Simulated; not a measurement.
## Ta$_{2}$O$_{5}$: 5 runs along one coordinate

System: Ta$_{2}$O$_{5}$ (I4/mmm, 7 atoms in the cell).
Method: DFT LDA, scalar-relativistic, plane waves, PAW, PAW set soft_1, no spin polarisation.

The 5 runs differ only in the geometry, by a strain of the cell at fixed fractional positions. Against run 3, the strain is εzz = η. The structure derives from a Materials Project entry.

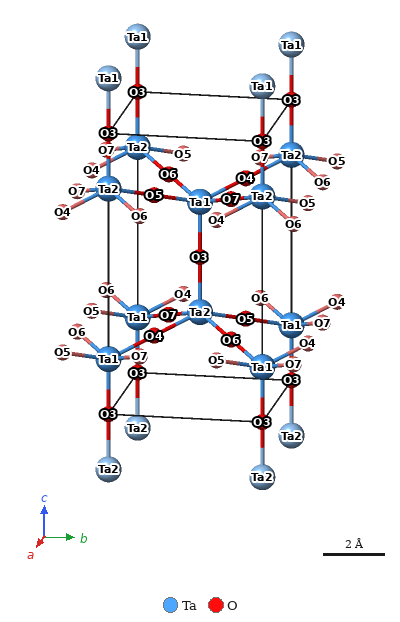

Figure 1. The structure of run 3 (ball-and-stick view of the cell 2 times as large as that of the calculation, set on its symmetry axes, seen slightly off an axis; neighbours outside the cell are drawn fainter; atoms are numbered from 1 in the order of the input).

**Input of run 3**
```yaml
crystal:
  lattice:
    - [-2.6024691352, 2.6024691352, 4.8474]
    - [2.6024691352, -2.6024691352, 4.8474]
    - [2.6024691352, 2.6024691352, -4.8474]
  atoms:
    - { symbol: Ta, position: [0.1963721092, 0.1963721092, 0.0] }
    - { symbol: Ta, position: [0.8036278908, 0.8036278908, 0.0] }
    - { symbol: O, position: [0.0, 0.0, 0.0] }
    - { symbol: O, position: [0.5, 0.0, 0.0] }
    - { symbol: O, position: [0.0, 0.5, 0.0] }
    - { symbol: O, position: [0.0, 0.0, 0.5] }
    - { symbol: O, position: [0.5, 0.5, 0.5] }
basis:
  ecutwfc: 520.0
kpoints:
  mp_grid: { grid: [8, 8, 8] }
hamiltonian:
  xc: lda
  pseudopotentials: { kind: paw, paw: { folder: soft_1 } }
scf:
  occupations: { method: gaussian, width: 0.05 }
output:
  forces: true
  stress: true
  eigenvalues: true
```

Command:
```bash
dft run input.yaml --threads 2 --pin off --max-ram 4096MiB --backend cpu --events-out ev --progress --plain --runs-dir out
```

Run 2 differs from it as follows:
```diff
-    - [-2.6024691352, 2.6024691352, 4.8474]
-    - [2.6024691352, -2.6024691352, 4.8474]
-    - [2.6024691352, 2.6024691352, -4.8474]
+    - [-2.6024691352, 2.6024691352, 4.68845]
+    - [2.6024691352, -2.6024691352, 4.68845]
+    - [2.6024691352, 2.6024691352, -4.68845]
```

**Results, with one run withheld**

| run | strain parameter η (%) | free energy per atom, from the lowest run given (meV) | pressure (GPa) | gap on the mesh (eV) |
| --- | --- | --- | --- | --- |
| 1 | −6.5571 | 44.22 | 8.20 | 1.64 |
| 2 | −3.2791 | ? | ? | ? |
| 3 | 0.0000 | 0.00 | −2.14 | 1.58 |
| 4 | 1.6390 | 12.48 | −4.04 | 1.56 |
| 5 | 3.2791 | 31.89 | −5.73 | 1.54 |

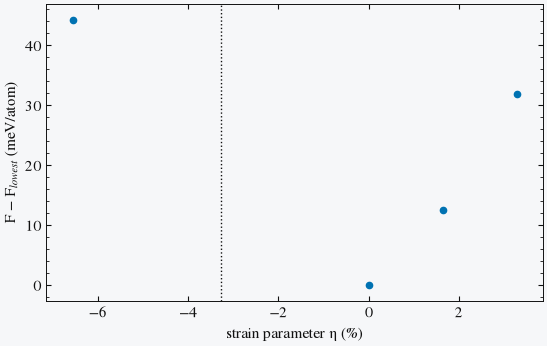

Figure 2. Free energy per atom of the runs given; the dotted line marks run 2.

What should run 2 give?

A quadratic polynomial in the coordinate, fitted to the 4 runs given, misses them by at most 0.66 meV per atom. With x = η + 0.4097, it reads F = −1.0379 + 2.8665 x + 1.6632 x² (meV per atom). At run 2 it gives 4.43 meV per atom, and the run itself gives 0.46. The fit has its minimum at η = −1.2714 %. So low a polynomial doesn't follow these energies more closely. The gap on the mesh goes, without turning, from 1.64 eV in run 1 to 1.54 eV in run 5; run 2 has 1.61 eV. These are gaps of this functional on this mesh, which can miss the band edges; they aren't the measured gap.

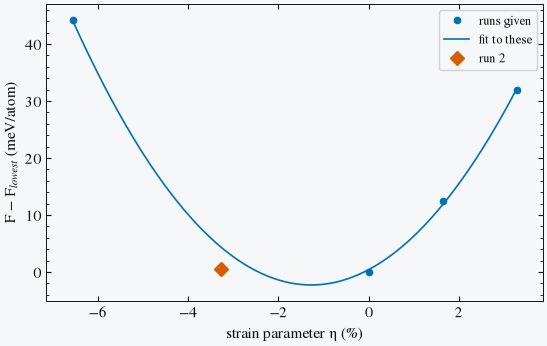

Figure 3. The fit and the withheld run.

**Output, shortened to warnings, some set-up lines, iterations and results (run 2)**
```
Warning: [file] the record states the generating functional pbe (its physics header spells it `PBE`), which answers neither for hamiltonian.xc's functional nor for the lda family's — results may be inconsistent (PPs are generated against a specific XC)
Warning: [file] the record states the generating functional pbe (its physics header spells it `PBE`), which answers neither for hamiltonian.xc's functional nor for the lda family's — results may be inconsistent (PPs are generated against a specific XC)
Basis set: ecut = 520 eV, 3401 PW (Γ)
Symmetry: 16 space group operations
k-points: 59 of 512
Initial density: superposition of atomic densities (chi_scale 0.1, normalization cell, long waves kept (reshape's long-wave potential 0.00 eV rms))
[...]
SCF iter   1: F=—  HF=-22150.785511 eV  |F-HF|=—  |Δ(HF+E_count)|=         —  Δρ=6.25e-2  dr2=5.15e0  ethr=3.10e-3  ⟨swp⟩=5.7  Hψ=7985  notcnv=0
SCF iter   2: F=—  HF=-22149.644150 eV  |F-HF|=—  |Δ(HF+E_count)|=    1.14e0  Δρ=3.29e-2  dr2=1.19e0  ethr=3.10e-3  ⟨swp⟩=2.1  Hψ=3995  notcnv=0  defer=130
SCF iter   3: F=—  HF=-22149.345239 eV  |F-HF|=—  |Δ(HF+E_count)|=   2.99e-1  Δρ=1.47e-2  dr2=4.34e-1  ethr=2.13e-3  ⟨swp⟩=2.0  Hψ=3125  notcnv=0  defer=72
SCF iter   4: F=—  HF=-22149.210469 eV  |F-HF|=—  |Δ(HF+E_count)|=   1.35e-1  Δρ=3.43e-3  dr2=2.65e-2  ethr=7.75e-4  ⟨swp⟩=2.8  Hψ=3802  notcnv=0  defer=93
SCF iter   5: F=—  HF=-22149.214046 eV  |F-HF|=—  |Δ(HF+E_count)|=   3.58e-3  Δρ=1.72e-3  dr2=4.59e-3  ethr=4.73e-5  ⟨swp⟩=2.2  Hψ=2969  notcnv=0  defer=34
SCF iter   6: F=—  HF=-22149.215770 eV  |F-HF|=—  |Δ(HF+E_count)|=   1.72e-3  Δρ=1.72e-3  dr2=3.23e-3  ethr=8.19e-6  ⟨swp⟩=2.0  Hψ=3206  notcnv=0  defer=34
SCF iter   7: F=—  HF=-22149.215685 eV  |F-HF|=—  |Δ(HF+E_count)|=   8.50e-5  Δρ=3.34e-4  dr2=1.44e-4  ethr=5.77e-6  ⟨swp⟩=2.0  Hψ=2899  notcnv=0  defer=34
SCF iter   8: F=—  HF=-22149.215789 eV  |F-HF|=—  |Δ(HF+E_count)|=   1.04e-4  Δρ=4.43e-5  dr2=3.04e-6  ethr=2.57e-7  ⟨swp⟩=2.0  Hψ=2926  notcnv=0  defer=34
SCF iter   9: F=—  HF=-22149.215900 eV  |F-HF|=—  |Δ(HF+E_count)|=   1.11e-4  Δρ=6.63e-6  dr2=1.28e-7  ethr=5.42e-9  ⟨swp⟩=2.0  Hψ=3016  notcnv=0  defer=34
SCF iter  10: F=-22149.215900 eV  HF=-22149.215900 eV  |F-HF|=2.47e-8  |Δ(HF+E_count)|=   3.01e-7  Δρ=2.06e-6  dr2=9.50e-9  ethr=1.79e-10  ⟨swp⟩=8.8  Hψ=7956  notcnv=0
SCF 1 converged in 10 iterations: F = -22149.215900 eV  dr2 = 9.50e-9
SCF converged after 10 iterations
Free energy (F): -22149.215900 eV
Harris-Foulkes:  -22149.215900 eV  (|F-HF|=2.47e-8)
Internal energy: -22149.215900 eV  (E = F + TS)
E sigma→0 (E₀):  -22149.215900 eV
Fermi energy:    5.190879 eV
--- Per-component energies (eV) ---
  E_band       = -731.954391
  E_kinetic    = 1614.243284
  E_local      = -5661.152298  (includes V_loc(G=0)·N_el)
  E_nonlocal   = 266.912942
  E_hartree    = 2200.085736
  E_xc         = -982.230973
  E_vxc        = -911.780862  (∫ρ·V_xc dr)
  E_paw        = -16877.229488  (= ΣΔE_a)
  E_vpaw       = -440.351163  (= ΣTr[D̂ρ^β])
  E_aug_tail   = 0.001161  (compensation charges beyond the density's cutoff)
  E_ewald      = -2710.848866
  E_core_change = 1.002601  (= ΣΔE_core)
  E_smearing   = -0.000000  (= −TS)
  E_closure    = 0.000000  (closes the sum)
  Σ components = -22149.215900   (vs F -22149.215900, Δ=0.00e0)
--- Forces (eV/Å), atoms counted from 1 ---
  atom   1  Ta     0.00000000     0.00000000     0.93950561
  atom   2  Ta     0.00000000     0.00000000    -0.93950561
  atom   3  O     -0.00000000     0.00000000    -0.00000000
  atom   4  O      0.00000000    -0.00000000    -0.00000000
  atom   5  O      0.00000000    -0.00000000    -0.00000000
  atom   6  O      0.00000000     0.00000000     0.00000000
  atom   7  O      0.00000000     0.00000000     0.00000000
  max |Σ_I F_I| component: 2.78e-17 eV/Å
--- Stress (GPa, compression-positive) ---
        1.014433       0.000000       0.000000
        0.000000       1.014433      -0.000000
        0.000000      -0.000000       5.223648
  P = ⅓ Tr σ = 2.4175 GPa (24.175 kbar)
```

The program warns: the PAW datasets were made with another functional. Spin–orbit coupling is left out, which matters for Ta.

Time and hardware: 5 timed runs behind this (LDA single point; inputs of 7 atoms) took 18 to 19 s of wall time each (median 19 s), on 2 threads of Arm Neoverse N1. The hosts were shared, and the program was a development build.
